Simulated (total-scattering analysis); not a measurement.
# Who sits next to whom in glassy 94SiO₂–6Al₂O₃ (mol %)?

Glassy 94SiO₂–6Al₂O₃ (mol %) at 300 K, in a periodic box of 303 atoms; classical molecular dynamics, Morse and Coulomb pair potential with partial charges (Pedone, Malavasi, Menziani, Cormack and Segre, J. Phys. Chem. B 110, 11780 (2006)). The density is 2.42 g/cm³. All curves are averages over 8.0 ps. How it was made: 303 atoms placed at random at 2.24 g/cm³, melted at 3500 K for 8 ps, cooled at 200 K/ps. So fast a quench leaves no time for crystals.

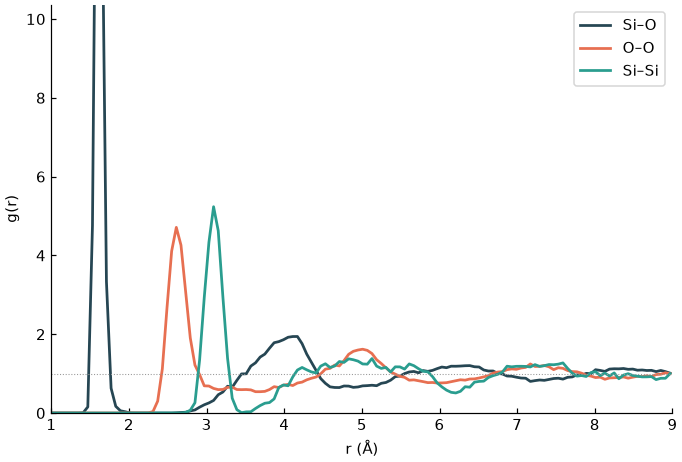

The first peak of Si–O runs out of the frame, up to g = 19. The Si–O curve has its first peak at 1.61 Å and its first minimum at 2.06 Å. Counting up to there gives 4.00 O atoms around each Si. Seen from O there are 1.82 Si: the same bonds, shared out over 2.20 times as many atoms. Between this shell and the next g(r) falls nearly to zero, so the count doesn't depend on the exact end. Pairs with Al aren't drawn. O–O and Si–Si pairs mostly aren't bonded: their first peaks are distances between second neighbours. Where g is still large at the end of a shell, the count depends much on where that end is set.

```
pair a–b  first peak (Å)  end of the first shell (Å)  g there  b around a  a around b
    Si–O            1.61                        2.06     0.01        4.00        1.82
     O–O            2.62                        3.68     0.56        9.11        9.11
   Si–Si            3.08                        3.50     0.04        3.65        3.65
```

Unless a measurement is named, the values are calculated.

Cost of the run (LAMMPS, dynamics of 19628 steps in all, Al12Si91O200, 303 atoms): 34 s of wall time on 1 thread of Arm Neoverse V1, shared host.
